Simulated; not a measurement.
This input was run:

```
crystal:
  lattice:
    - [4.7250275962, 0.0, 0.0]
    - [-2.3625137981, 4.0919939319, 0.0]
    - [0.0, 0.0, 5.1228550647]
  atoms:
    - { symbol: Sc, position: [0.0, 0.0, 0.0] }
    - { symbol: Al, position: [0.3333333333, 0.6666666667, 0.7411094495] }
    - { symbol: Al, position: [0.3333333333, 0.6666666667, 0.2588905505] }
    - { symbol: Al, position: [0.6666666667, 0.3333333333, 0.7411094495] }
    - { symbol: Al, position: [0.6666666667, 0.3333333333, 0.2588905505] }
    - { symbol: "N", position: [0.0, 0.0, 0.5] }
basis:
  ecutwfc: 420
kpoints:
  mp_grid: { grid: [12, 12, 8] }
  band_path:
    path:
      - [[0.0, 0.0, 0.0], [0.5, 0.0, 0.0], [0.33333333, 0.33333333, 0.0], [0.0, 0.0, 0.0], [0.0, 0.0, 0.5], [0.5, 0.0, 0.5], [0.33333333, 0.33333333, 0.5], [0.0, 0.0, 0.5]]
      - [[0.5, 0.0, 0.5], [0.5, 0.0, 0.0]]
      - [[0.33333333, 0.33333333, 0.5], [0.33333333, 0.33333333, 0.0]]
    npoints: 14
hamiltonian:
  xc: pbe
scf:
  occupations: { method: gaussian, width: 0.1 }
  n_extra_bands: 15
output:
  forces: true
  stress: true
  eigenvalues: true
  populations: true
  dos: { projected: true, de: 0.02, nscf_kmesh: { grid: [15, 15, 10] } }
  bader: true
```

Run as:
```bash
dft run input.yaml --threads 1 --pin off --max-ram 2560MiB --backend cpu --events-out ev --progress --plain --runs-dir out
```

What does the calculation give for the electronic structure? The path is Γ–M–K–Γ–A–L–H–A|L–M|H–K.

A metal: bands cross the Fermi level along this path. Bands cross the Fermi level on every line of the path. At K the nearest levels lie 0.29 eV below and 1.02 eV above the Fermi level.

The structure is an invented one, so it need not be a known or stable phase.

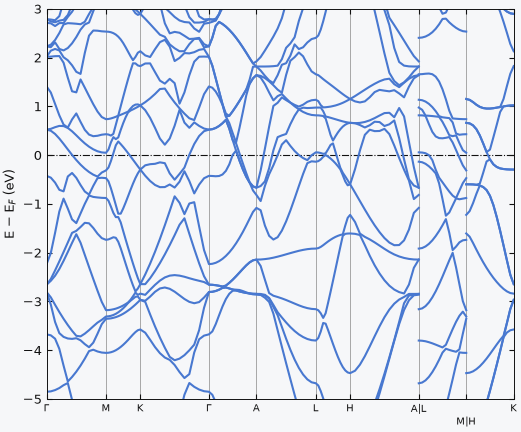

Band structure. Energies are counted from the Fermi level.

Timing: the PBE single point behind this (6 atoms in its input) took 2.8 min on one thread of AMD EPYC (Zen 3), with a peak memory of 0.58 GiB. The host was shared, and the program was a development build.
